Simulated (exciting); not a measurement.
Two BSE runs for the Se K edge of CaSe, space group Fm-3m. Run A: exciting, all-electron LAPW+lo, LDA, exchange and screened direct term (singlet BSE), 5×5×5 shifted k points, 25 conduction bands, |G+q| up to 3 bohr⁻¹, full RPA screening with nempty = 48, Lorentzian half width 1.17 eV. Run B has a fault in its input.

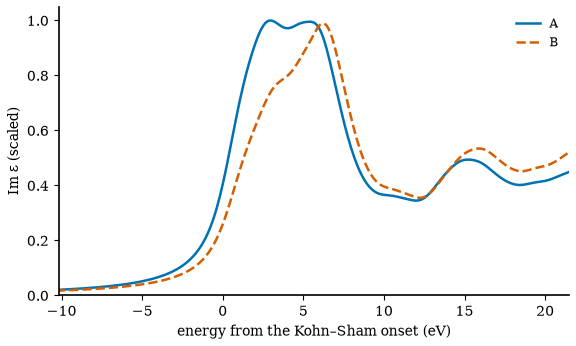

Energy from the Kohn–Sham onset, core level to the lowest empty state found on the meshes used; one zero for both, scaled to A's maximum.

The database entry behind the starting cell differs from later determinations by our own check (0.1 to 0.3 % short, probably kX units), so it need not match the best structure at ambient conditions.

**Question.** What most likely went wrong in run B?

The cutoff of the kernels is far too low (cutoff of the kernels (bohr⁻¹) from 3 to 0.6). Against run A the r.m.s. difference is 20 %. The highest maximum lies at 6.2 eV (0.99), against 2.9 eV (1.00). The first bright state moves from 0.06 to 0.11 eV. The kernels miss the short-range part of the Coulomb interaction, its components above their cutoff. Other settings could leave a like mark; this is the change that was made.

Wall times in the study that this comes from, which may hold more runs than are used here (exciting, LDA, LAPW, CaSe, 2 atoms), all on 4 MPI ranks of Arm Neoverse V2, shared host:

| run | k-mesh | empty bands | runs | wall time |
| --- | --- | --- | --- | --- |
| SCF | 4×4×4 | – | 2 | 12 to 72 s each |
| core-level BSE | 5×5×5 | 25 | 1 | 22 min |
| core-level BSE (altered settings) | 5×5×5 | 25 | 1 | 5.2 min |

Each time is that of one step. Some steps read the files of earlier runs, which need not all be listed here.

[Hosts, paths, dates, database ids (printed as entryN), source tags and the programs' standing remarks are cut or masked in the printed files.]
